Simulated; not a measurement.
# Phonon dispersion of Fe

Fe in the cubic space group Im3̄m; a = 2.831 Å. Frequencies computed with PBE by linear response on a 6 × 6 × 6 mesh of wavevectors (a plane-wave cutoff of 420 eV and 18 × 18 × 18 k-points), at the computed lattice constants. The density of states beside it is slightly smoothed.

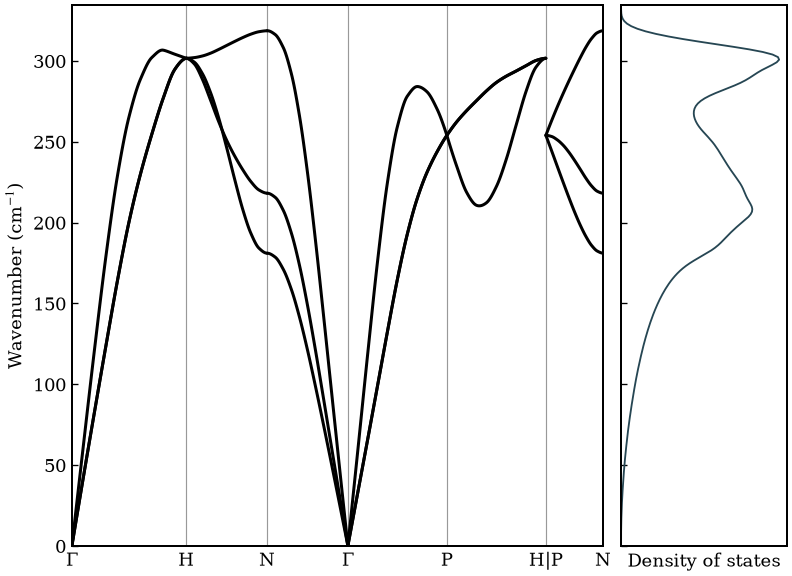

There is one atom in the primitive cell, so all three branches are acoustic. The slopes of the acoustic branches next to Γ give speeds of sound towards H of 3.6 km/s for the two transverse waves and 5.3 km/s for the longitudinal one. With these modes the heat capacity at 300 K is 90 % of the Dulong–Petit value.

| point | frequencies (cm⁻¹) |
| --- | --- |
| Γ | 0.0 (3×) |
| H | 302 (3×) |
| N | 181, 218, 319 |
| P | 254 (3×) |

The run is spin-polarised and ferromagnetic; other magnetic orders weren't compared here.

Cost of the run (DFPT phonons and electron-phonon coupling, PBE, spin-polarised, Fe, 1 atom, k-mesh 18×18×18, cutoff 420 eV, q-mesh 6×6×6, dense mesh 28×28×28): 20 min of wall time on 4 threads of Arm Neoverse V1, shared host.
